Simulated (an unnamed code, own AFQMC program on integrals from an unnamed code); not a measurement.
**WSi (singlet): quantum Monte Carlo beside coupled cluster at distance W1–Si2 = 3.370 Å, def2-SVP**

Aim: compute WSi (singlet) with auxiliary-field quantum Monte Carlo on the same integrals as coupled cluster, and set the energies side by side.

The runs use the unnamed code, Gaussian basis, and an in-house AFQMC program on its integrals; all values are calculated; def2-SVP, frozen cores.

The runs, in order: PBE (unrestricted); r2SCAN (unrestricted); PBE0 (unrestricted); B3LYP (unrestricted); wB97M-V (unrestricted); B2PLYP (unrestricted); CCSD(T) on RHF; CCSDT(Q) on RHF; UHF; CCSD(T) on UHF; Phaseless AFQMC, CISD trial on UHF.

21 further runs of the same task are left out: 3 for a known fault of the program, 18 that didn't finish.

## (1) The geometry

The geometry derives from a PBE0/def2-TZVP stationary point (not a proven minimum). One bond is set to the value named and the two fragments are kept rigid. No spin-orbit coupling is included. Elements past krypton take def2 core potentials.

2 atoms, charge 0, spin multiplicity 1.

Atoms are counted from 1 here; the program's logs count them from 0.

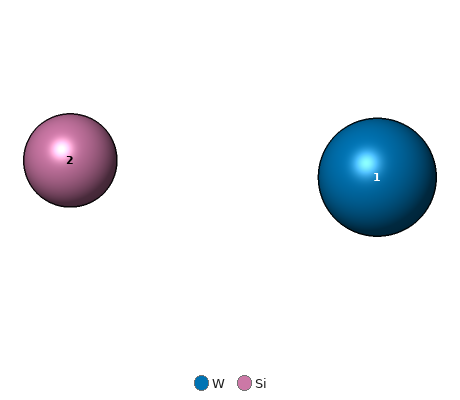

The structure; tungsten blue, silicon pink; atoms are numbered from 1 in the order of the file.

## (2) PBE (unrestricted)

in.yaml

```yaml
crystal:
  periodic: [false, false, false]
  atoms:
    - {symbol: W, position_ang: [0.000000, 0.000000, 0.000000]}
    - {symbol: Si, position_ang: [0.000000, 0.000000, 3.370000]}
basis:
  gaussian: {orbitals: def2-SVP}
magnetization: {spin_polarized: true, initial_magnetization: 0}
hamiltonian: {xc: {name: PBE}}
output: {orbitals: {seedname: orbitals}}
```

Run with:

```sh
$ dft run in.yaml --threads 1 --pin off --events-out ev --progress --plain --max-ram 1382MiB
```

What it wrote, shortened:

```text
Functional definition: PBE
  name "PBE"
  cite "Perdew, Burke & Ernzerhof, Phys. Rev. Lett. 77, 3865 (1996) doi:10.1103/PhysRevLett.77.3865"
  parent pbe
[...]
503 factors; their error is unknown
[...]
mean field -9689.65849646 eV, -356.0883818587 hartree, gradient 7.9e-6 eV, S^2 2.875496; 39 other end points of the search recorded, 0 dependent functions left out
reference -9689.65852799 eV, -356.0883830170 hartree; 14, 14 occupied and 36, 36 virtual orbitals, 503 factors
Total energy: -9689.65852799 eV, -356.0883830170 hartree
```

It took 50 s on 1 thread of AMD EPYC 7R43 (Zen 3), shared host.

From the report: ⟨S²⟩ of the determinant 2.875 (pure singlet: 0.00). The determinant is far from a pure spin state, so its energy mixes those of several spin states (harmless only where they are near-degenerate, as at dissociation).

## (3) r2SCAN (unrestricted)

in.yaml, as its differences from that of step 2:

```diff
@@ -8,3 +8,2 @@
 magnetization: {spin_polarized: true, initial_magnetization: 0}
-hamiltonian: {xc: {name: PBE}}
-output: {orbitals: {seedname: orbitals}}
+hamiltonian: {xc: {name: r2SCAN}}
```

Launched as before.

What it wrote, shortened:

```text
Functional definition: r2SCAN
  name "r2SCAN"
  cite "Furness, Kaplan, Ning, Perdew & Sun, J. Phys. Chem. Lett. 11, 8208 (2020) doi:10.1021/acs.jpclett.0c02405"
  cite "Furness, Kaplan, Ning, Perdew & Sun, J. Phys. Chem. Lett. 11, 9248 (2020) doi:10.1021/acs.jpclett.0c03077"
  parent r2scan
[...]
503 factors; their error is unknown
[...]
mean field -9692.76061774 eV, -356.2023827129 hartree, gradient 2.9e-6 eV, S^2 3.280554; 25 other end points of the search recorded, 0 dependent functions left out
reference -9692.76063538 eV, -356.2023833611 hartree; 14, 14 occupied and 36, 36 virtual orbitals, 503 factors
Total energy: -9692.76063538 eV, -356.2023833611 hartree
```

Wall time 2 min (1 thread of AMD EPYC 7R43 (Zen 3), shared host).

From the report: ⟨S²⟩ of the determinant 3.281 (pure singlet: 0.00). The determinant is far from a pure spin state, so its energy mixes those of several spin states (harmless only where they are near-degenerate, as at dissociation).

## (4) PBE0 (unrestricted)

in.yaml, as its differences from that of step 3:

```diff
@@ -8,2 +8,3 @@
 magnetization: {spin_polarized: true, initial_magnetization: 0}
-hamiltonian: {xc: {name: r2SCAN}}
+hamiltonian: {xc: {name: PBE0}}
+output: {orbitals: {seedname: orbitals}}
```

The command is unchanged.

What it wrote, shortened:

```text
Functional definition: PBE0
  name "PBE0"
  cite "Adamo & Barone, J. Chem. Phys. 110, 6158 (1999) doi:10.1063/1.478522"
  cite "Perdew, Burke & Ernzerhof, Phys. Rev. Lett. 77, 3865 (1996) doi:10.1103/PhysRevLett.77.3865"
  parent pbe
[...]
483 factors; integrals over basis functions are off by at most 2.8e-4 eV
[...]
mean field -9688.77134877 eV, -356.0557797822 hartree, gradient 2.6e-6 eV, S^2 3.224925; 37 other end points of the search recorded, 0 dependent functions left out
reference -9688.77137288 eV, -356.0557806681 hartree; 14, 14 occupied and 36, 36 virtual orbitals, 483 factors
Total energy: -9688.77137288 eV, -356.0557806681 hartree
```

Wall time 71 s (1 thread of AMD EPYC 7R43 (Zen 3), shared host).

From the report: ⟨S²⟩ of the determinant 3.225 (pure singlet: 0.00). The determinant is far from a pure spin state, so its energy mixes those of several spin states (harmless only where they are near-degenerate, as at dissociation).

## (5) B3LYP (unrestricted)

in.yaml, as its differences from that of step 4:

```diff
@@ -8,3 +8,2 @@
 magnetization: {spin_polarized: true, initial_magnetization: 0}
-hamiltonian: {xc: {name: PBE0}}
-output: {orbitals: {seedname: orbitals}}
+hamiltonian: {xc: {name: B3LYP}}
```

Launched as before.

What it wrote, shortened:

```text
Functional definition: B3LYP
  name "B3LYP"
  cite "Stephens, Devlin, Chabalowski & Frisch, J. Phys. Chem. 98, 11623 (1994) doi:10.1021/j100096a001"
  cite "Becke, Phys. Rev. A 38, 3098 (1988) doi:10.1103/PhysRevA.38.3098"
  cite "Lee, Yang & Parr, Phys. Rev. B 37, 785 (1988) doi:10.1103/PhysRevB.37.785"
  cite "Vosko, Wilk & Nusair, Can. J. Phys. 58, 1200 (1980) doi:10.1139/p80-159"
[...]
483 factors; integrals over basis functions are off by at most 2.8e-4 eV
[...]
mean field -9693.66876953 eV, -356.2357566754 hartree, gradient 7.7e-6 eV, S^2 2.992371; 25 other end points of the search recorded, 0 dependent functions left out
reference -9693.66895914 eV, -356.2357636436 hartree; 14, 14 occupied and 36, 36 virtual orbitals, 483 factors
Total energy: -9693.66895914 eV, -356.2357636436 hartree
```

Run time: 59 s. Hardware: 1 thread of AMD EPYC 7R43 (Zen 3), shared host.

From the report: ⟨S²⟩ of the determinant 2.992 (pure singlet: 0.00). The determinant is far from a pure spin state, so its energy mixes those of several spin states (harmless only where they are near-degenerate, as at dissociation).

## (6) wB97M-V (unrestricted)

in.yaml, as its differences from that of step 5:

```diff
@@ -8,2 +8,3 @@
 magnetization: {spin_polarized: true, initial_magnetization: 0}
-hamiltonian: {xc: {name: B3LYP}}
+hamiltonian: {xc: {name: wB97M-V}}
+output: {orbitals: {seedname: orbitals}}
```

The command is unchanged.

What it wrote, shortened:

```text
Functional definition: wB97M-V
  name "wB97M-V"
  cite "Mardirossian & Head-Gordon, J. Chem. Phys. 144, 214110 (2016) doi:10.1063/1.4952647"
  cite "Becke, J. Chem. Phys. 107, 8554 (1997) doi:10.1063/1.475007"
  cite "Vydrov & Van Voorhis, J. Chem. Phys. 133, 244103 (2010) doi:10.1063/1.3521275"
  # Of w^i u^j: cxij and so on, Table III.
[...]
  gx(w, u) = 1 - cx + cx01*u + cx10*w
  gss(w, u) = css00 + css04*u^4 + css10*w + css20*w^2 + css43*w^4*u^3
  gos(w, u) = cos00 + cos10*w + (cos20 + cos21*u)*w^2 + (cos60 + cos61*u)*w^6
[...]
      + integral(e_c_pw_mod_opposite_spin*gos(b97_w_opposite, b97_u_opposite)) + vv10(b, c)
483 factors; integrals over basis functions are off by at most 2.8e-4 eV
149 factors; integrals over basis functions are off by at most 7.4e-4 eV
[...]
mean field -9689.10032331 eV, -356.0678693736 hartree, gradient 3.0e-6 eV, S^2 2.978170; 28 other end points of the search recorded, 0 dependent functions left out
reference -9689.10035841 eV, -356.0678706634 hartree; 14, 14 occupied and 36, 36 virtual orbitals, 483 factors
Total energy: -9689.10035841 eV, -356.0678706634 hartree
```

Wall time 4.6 min (1 thread of AMD EPYC 7R43 (Zen 3), shared host); peak memory 0.31 GiB.

From the report: ⟨S²⟩ of the determinant 2.978 (pure singlet: 0.00). The determinant is far from a pure spin state, so its energy mixes those of several spin states (harmless only where they are near-degenerate, as at dissociation).

## (7) B2PLYP (unrestricted)

in.yaml, as its differences from that of step 6:

```diff
@@ -8,3 +8,3 @@
 magnetization: {spin_polarized: true, initial_magnetization: 0}
-hamiltonian: {xc: {name: wB97M-V}}
-output: {orbitals: {seedname: orbitals}}
+hamiltonian: {xc: {name: B2PLYP}}
+correlation: {electrons: outside_noble_gas}
```

The command is unchanged.

What it wrote, shortened:

```text
Functional definition: B2PLYP
  name "B2PLYP"
  cite "Grimme, J. Chem. Phys. 124, 034108 (2006) doi:10.1063/1.2148954"
  cite "Becke, Phys. Rev. A 38, 3098 (1988) doi:10.1103/PhysRevA.38.3098"
  cite "Lee, Yang & Parr, Phys. Rev. B 37, 785 (1988) doi:10.1103/PhysRevB.37.785"
[...]
483 factors; integrals over basis functions are off by at most 2.8e-4 eV
[...]
mean field -9682.00983889 eV, -355.8072988771 hartree, gradient 1.1e-7 eV, S^2 3.343205; 23 other end points of the search recorded, 0 dependent functions left out
9 core orbitals not correlated: weight in the atoms' cores, before any rotation towards them, 1.000 or more for the frozen orbitals, at most 0.000 for the correlated occupied ones
reference -9682.00995815 eV, -355.8073032601 hartree; 5, 5 occupied and 36, 36 virtual orbitals, 483 factors
second order -4.41312667 eV of doubles, -0.00000000 eV of singles
Total energy: -9683.20150236 eV, -355.8510917019 hartree
```

It took 92 s on 1 thread of AMD EPYC 7R43 (Zen 3), shared host.

From the report: ⟨S²⟩ of the determinant 3.343 (pure singlet: 0.00). The determinant is far from a pure spin state, so its energy mixes those of several spin states (harmless only where they are near-degenerate, as at dissociation).

## (8) CCSD(T) on RHF

in.yaml

```yaml
crystal:
  periodic: [false, false, false]
  atoms:
    - {symbol: W, position_ang: [0.000000, 0.000000, 0.000000]}
    - {symbol: Si, position_ang: [0.000000, 0.000000, 3.370000]}
basis:
  gaussian: {orbitals: def2-SVP}
magnetization: {spin_polarized: false}
correlation: {method: ccsd_t, electrons: outside_noble_gas, hamiltonian_folder: ham}
```

Launched as before.

What it wrote, shortened:

```text
Functional definition: HF
  name "HF"
  cite "Fock, Z. Phys. 61, 126 (1930) doi:10.1007/BF01340294"
  parent pbe
[...]
483 factors; integrals over basis functions are off by at most 2.8e-4 eV
[...]
mean field -9657.26879800 eV, -354.8980823947 hartree, gradient 1.1e-9 eV, S^2 0.000000; 41 other end points of the search recorded, 0 dependent functions left out; unrestricted orbitals would lower it
[...]
determinant -9657.26879800 eV, -354.8980823947 hartree, with singles and doubles -9662.72077919 eV, -355.0984390078 hartree
determinant -9657.26677287 eV, -354.8980079725 hartree, with singles and doubles -9662.72010430 eV, -355.0984142063 hartree
determinant -9657.21136821 eV, -354.8959718888 hartree, with singles and doubles -9662.56851939 eV, -355.0928435634 hartree
determinant -9656.94854964 eV, -354.8863134844 hartree, with singles and doubles -9662.14827060 eV, -355.0773997053 hartree
[...]
determinant -9655.53630105 eV, -354.8344143059 hartree, with singles and doubles -9663.32854084 eV, -355.1207738366 hartree
determinant -9655.45927019 eV, -354.8315834740 hartree, with singles and doubles -9663.26282282 eV, -355.1183587438 hartree
[...]
unrestricted determinant -9660.89583855 eV, -355.0313736761 hartree, S^2 3.6143
9 core orbitals not correlated: weight in the atoms' cores, before any rotation towards them, 1.000 or more for the frozen orbitals, at most 0.000 for the correlated occupied ones
reference -9655.53630105 eV, -354.8344143059 hartree; 5, 5 occupied and 36, 36 virtual orbitals, 483 factors
second order -7.27707441 eV of doubles, -0.00000000 eV of singles
cycle   1  -6.43719600 eV  change   -7.3e-1 eV  update   1.6e-1
[...]
cycle  31  -7.79224998 eV  change   -5.2e-7 eV  update   1.4e-6
perturbative correction -1.03238400 eV, -0.0379394121 hartree
WARN: these amplitudes may be one of several solutions (largest doubles amplitude 0.44, level shift 3.30 eV)
Total energy: -9664.36093503 eV, -355.1587136231 hartree
```

It took 31 s on 1 thread of AMD EPYC 7R43 (Zen 3), shared host.

From the report: correlation -8.8246 eV; T1 0.102; largest double amplitude 0.44. The report flags that the cluster equations may have other roots.

This run also writes the integrals to the folder ham.

[end of part 1 of 2]
